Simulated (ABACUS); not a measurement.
O: single-point calculation at one volume of an equation of state (part 1 of 2)

- system: O (R-3m, 2 atoms in the cell)
- method: Kohn-Sham DFT of a periodic cell, PBE, PseudoDojo NC SR 0.4.1 PBE standard, no spin polarisation (ABACUS 3.10.1)

The structure derives from a Materials Project entry. It belongs to a series of runs on one base structure; here: volume scaled by 0.94.

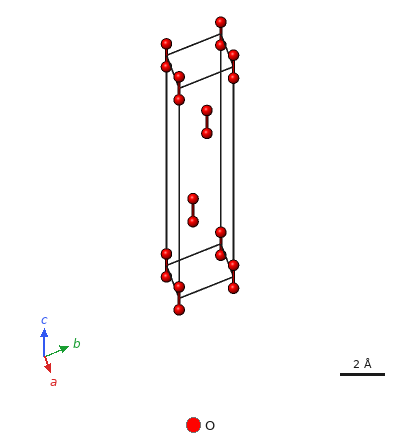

Fig. 1: The structure as given in the input (ball-and-stick view of the cell 3 times as large as that of the calculation, set on its symmetry axes, seen at an oblique angle).

The input:
```
INPUT_PARAMETERS
suffix              O
calculation         scf
basis_type          lcao
pseudo_dir          ./
orbital_dir         ./
symmetry            1
dft_functional      pbe
ecutwfc             100
pseudo_rcut         10
nspin               1
nbands              8
ks_solver           genelpa
smearing_method     fd
smearing_sigma      0.00367493
scf_thr             1e-07
scf_nmax            100
mixing_type         broyden
mixing_beta         0.7
cal_force           1
cal_stress          1
out_mul             1
```

File STRU:
```
ATOMIC_SPECIES
O 15.9990 O.upf

NUMERICAL_ORBITAL
O_confined-atom_6au_1s1p.orb

LATTICE_CONSTANT
1.8897261246

LATTICE_VECTORS
1.6407557005 0.9472907454 3.6558148890
-1.6407557005 0.9472907454 3.6558148890
0.0000000000 -1.8945814906 3.6558148890

ATOMIC_POSITIONS
Direct

O
0.0
2
0.0546147200 0.0546147200 0.0546147200 1 1 1
0.9453852800 0.9453852800 0.9453852800 1 1 1
```

File KPT:
```
K_POINTS
0
Gamma
9 9 9 0 0 0
```

Run on 4 threads of Intel Xeon @ 2.60GHz (Ice Lake), 24 GiB of memory available, shared host.

Command:
```bash
OMP_NUM_THREADS=1 mpirun -np 4 abacus > log
```

Log:
```
ABACUS v3.10.1

               Atomic-orbital Based Ab-initio Computation at UStc

 ------------------------------------------------------------------------------------

 READING GENERAL INFORMATION
                           global_out_dir = OUT.O/
                           global_in_card = INPUT
                               pseudo_dir = ./
                              orbital_dir = ./
                                    DSIZE = 4
                                    GSIZE = 1

 READING UNITCELL INFORMATION
                                    ntype = 1
                  lattice constant (Bohr) = 1.88973
              lattice constant (Angstrom) = 1

 READING ATOM TYPE 1
                               atom label = O
                      L=0, number of zeta = 1
                      L=1, number of zeta = 1
             number of atom for this type = 2

                        TOTAL ATOM NUMBER = 2
DIRECT COORDINATES
    atom                   x                   y                   z     mag                  vx                  vy                  vz
taud_O1            0.0546147200        0.0546147200        0.0546147200  0.0000        0.0000000000        0.0000000000        0.0000000000
taud_O2            0.9453852800        0.9453852800        0.9453852800  0.0000        0.0000000000        0.0000000000        0.0000000000

                          Volume (Bohr^3) = 230.07
                             Volume (A^3) = 34.0928

 Lattice vectors: (Cartesian coordinate: in unit of a_0)
             +1.64076           +0.947291            +3.65581
             -1.64076           +0.947291            +3.65581
                   +0            -1.89458            +3.65581
 Reciprocal vectors: (Cartesian coordinate: in unit of 2 pi/a_0)
            +0.304738            +0.17594          +0.0911789
            -0.304738            +0.17594          +0.0911789
                   +0           -0.351881          +0.0911789
 The esolver type has been set to : ksdft_lcao

                PAO radial cut off (Bohr) = 10

 Read in pseudopotential file is O.upf
                     pseudopotential type = NC
          exchange-correlation functional = PBE
                 nonlocal core correction = 1
                        valence electrons = 6
                                     lmax = 2
                           number of zeta = 2
                     number of projectors = 5
                           L of projector = 0
                           L of projector = 0
                           L of projector = 1
                           L of projector = 1
                           L of projector = 2
     initial pseudo atomic orbital number = 8

 SETUP THE ELECTRONS NUMBER
             electron number of element O = 6
       total electron number of element O = 12
            AUTOSET number of electrons:  = 12
                           occupied bands = 6
                                   NLOCAL = 8
                                   NBANDS = 8
                                   NBANDS = 8
                                   NLOCAL = 8

 SETUP THE PLANE WAVE BASIS
 energy cutoff for charge/potential (unit:Ry) = 400
            fft grid for charge/potential = [ 50, 50, 50 ]
                        fft grid division = [ 5, 5, 5 ]
        big fft grid for charge/potential = [ 10, 10, 10 ]
                                     nbxx = 300
                                     nrxx = 37500

 SETUP PLANE WAVES FOR CHARGE/POTENTIAL
                    number of plane waves = 31105
                         number of sticks = 1411

 PARALLEL PW FOR CHARGE/POTENTIAL
     PROC   COLUMNS(POT)             PW
        1            353           7776
        2            353           7777
        3            352           7776
        4            353           7776
 --------------- sum -------------------
        4           1411          31105
                            number of |g| = 2171
                                  max |g| = 36.1701
                                  min |g| = 0.132134

----------- Double Check Mixing Parameters Begin ------------
mixing_type: broyden
mixing_beta: 0.7
mixing_gg0: 1
mixing_gg0_min: 0.1
mixing_ndim: 8
----------- Double Check Mixing Parameters End ------------

 LATTICE VECTORS: (CARTESIAN COORDINATE: IN UNIT OF A0)
             +1.64076           +0.947291            +3.65581
             -1.64076           +0.947291            +3.65581
                   +0            -1.89458            +3.65581
                       right hand lattice = 1
                                   NORM_A = 4.11757
                                   NORM_B = 4.11757
                                   NORM_C = 4.11757
                           ALPHA (DEGREE) = 46.9659
                           BETA  (DEGREE) = 46.9659
                           GAMMA (DEGREE) = 46.9659

 The lattice vectors have been changed (STRU_SIMPLE.cif)

(for optimal symmetric configuration:)
                             BRAVAIS TYPE = 7
                     BRAVAIS LATTICE NAME = 07. Rhombohedral (Trigonal) cell
                                    ibrav = 7
                                    IBRAV = 7
                                  BRAVAIS = TRIGONAL (RHOMBOEDRIC) CELL
                       LATTICE CONSTANT A = 4.11757
                               COS(ALPHA) = 0.682433
Original cell was already a primitive cell.
                        ROTATION MATRICES = 12
              PURE POINT GROUP OPERATIONS = 12
                   SPACE GROUP OPERATIONS = 12
                                       C2 = 3
                                       C3 = 2
                                       C4 = 0
                                       C6 = 0
                                       S1 = 3
                                       S3 = 0
                                       S4 = 0
                                       S6 = 2
                              POINT GROUP = D_3d
                                       C2 = 3
                                       C3 = 2
                                       C4 = 0
                                       C6 = 0
                                       S1 = 3
                                       S3 = 0
                                       S4 = 0
                                       S6 = 2
               POINT GROUP IN SPACE GROUP = D_3d

 SETUP K-POINTS
                                    nspin = 1
                   Input type of k points = Monkhorst-Pack(Gamma)
                                   nkstot = 729
                       right hand lattice = 1
(for reciprocal lattice: )
                             BRAVAIS TYPE = 7
                     BRAVAIS LATTICE NAME = 07. Rhombohedral (Trigonal) cell
                                    ibrav = 7
                       right hand lattice = 1
(for k-lattice: )
                             BRAVAIS TYPE = 7
                     BRAVAIS LATTICE NAME = 07. Rhombohedral (Trigonal) cell
                                    ibrav = 7
                       right hand lattice = 1
                        ROTATION MATRICES = 12
                               nkstot_ibz = 85
K-POINTS REDUCTION ACCORDING TO SYMMETRY
     IBZ    DIRECT_X    DIRECT_Y    DIRECT_Z  WEIGHT  ibz2bz
       1  0.00000000  0.00000000  0.00000000  0.0014       0
       2  0.11111111  0.00000000  0.00000000  0.0082       1
       3  0.22222222  0.00000000  0.00000000  0.0082       2
       4  0.33333333  0.00000000  0.00000000  0.0082       3
       5  0.44444444  0.00000000  0.00000000  0.0082       4
       6  0.11111111  0.11111111  0.00000000  0.0082      10
       7  0.22222222  0.11111111  0.00000000  0.0165      11
       8  0.33333333  0.11111111  0.00000000  0.0165      12
       9  0.44444444  0.11111111  0.00000000  0.0165      13
      10 -0.11111111  0.44444444  0.00000000  0.0165      14
      11 -0.11111111  0.33333333  0.00000000  0.0165      15
      12 -0.11111111  0.22222222  0.00000000  0.0165      16
      13 -0.11111111  0.11111111  0.00000000  0.0082      17
      14  0.22222222  0.22222222  0.00000000  0.0082      20
      15  0.33333333  0.22222222  0.00000000  0.0165      21
      16  0.44444444  0.22222222  0.00000000  0.0165      22
      17 -0.22222222  0.44444444  0.00000000  0.0165      23
      18 -0.22222222  0.33333333  0.00000000  0.0165      24
      19 -0.22222222  0.22222222  0.00000000  0.0082      25
      20  0.33333333  0.33333333  0.00000000  0.0082      30
      21  0.44444444  0.33333333  0.00000000  0.0165      31
      22 -0.33333333  0.44444444  0.00000000  0.0165      32
      23 -0.33333333  0.33333333  0.00000000  0.0082      33
      24  0.44444444  0.44444444  0.00000000  0.0082      40
      25 -0.44444444  0.44444444  0.00000000  0.0082      41
      26  0.11111111  0.11111111  0.11111111  0.0027      91
      27  0.22222222  0.11111111  0.11111111  0.0082      92
      28  0.33333333  0.11111111  0.11111111  0.0082      93
      29  0.11111111  0.11111111  0.44444444  0.0082      94
      30 -0.11111111 -0.11111111  0.44444444  0.0082      95
[... 55 further k points ...]

                               nkstot now = 85
[... K-POINTS DIRECT COORDINATES: 85 rows ...]

           k-point number in this process = 85
       minimum distributed K point number = 85
[... stars of the k points ...]

[... K-POINTS CARTESIAN COORDINATES: 85 rows ...]

[... K-POINTS DIRECT COORDINATES: 85 rows ...]

 SETUP PLANE WAVES FOR WAVE FUNCTIONS
     energy cutoff for wavefunc (unit:Ry) = 100
              fft grid for wave functions = [ 50, 50, 50 ]
                    number of plane waves = 5215
                         number of sticks = 427

 PARALLEL PW FOR WAVE FUNCTIONS
     PROC   COLUMNS(POT)             PW
        1            106           1304
        2            107           1304
        3            107           1303
        4            107           1304
 --------------- sum -------------------
        4            427           5215

 SET NONLOCAL PSEUDOPOTENTIAL PROJECTORS
 max number of nonlocal projetors among all species is 5

 -------------------------------------------
 SELF-CONSISTENT
 -------------------------------------------

 SETUP SEARCHING RADIUS FOR PROGRAM TO SEARCH ADJACENT ATOMS
                  longest orb rcut (Bohr) = 6
   longest nonlocal projector rcut (Bohr) = 1.5
                     search radius (Bohr) = 15
              searching radius is (Bohr)) = 15
         searching radius unit is (Bohr)) = 1.89
                         PeriodicBoundary = 1
                        Radius(unit:lat0) = 7.94
                                   glayer = [ 4, 4, 4 ]
                             glayer_minus = [ 3, 3, 3 ]

Find the coordinate range of the input atom(unit:lat0).
                                  min_tau = [ -9.84, -11.4, -32.3 ]
                                  max_tau = [ 9.84, 11.4, 43.3 ]
                                BoxNumber = [ 7, 7, 7 ]

 SETUP EXTENDED REAL SPACE GRID FOR GRID INTEGRATION
                          real space grid = [ 50, 50, 50 ]
                 big cell numbers in grid = [ 10, 10, 10 ]
             meshcell numbers in big cell = [ 5, 5, 5 ]
                        extended fft grid = [ 12, 12, 12 ]
                dimension of extened grid = [ 35, 35, 35 ]
                            UnitCellTotal = 125
              Atom number in sub-FFT-grid = 2
    Local orbitals number in sub-FFT-grid = 8
                                ParaV.nnr = 640
                                 init_chg = atomic

 LCAO ALGORITHM --------------- ION=   1  ELEC=   1--------------------------------

 Density error is 0.0875640346746
----------------------------------------------------------
     Energy           Rydberg                 eV
----------------------------------------------------------
 E_KohnSham     -65.4460935265       -890.4397838019
 E_Harris       -66.8184359730       -909.1114606813
 E_Fermi        -0.0427521925        -0.5816734200
----------------------------------------------------------
```

The PBE equation of state behind this (2 atoms in its input) took 1.9 s of wall time on 4 MPI ranks of Intel Xeon at 2.6 GHz (Ice Lake). The machine was shared with other jobs, which can slow a run.
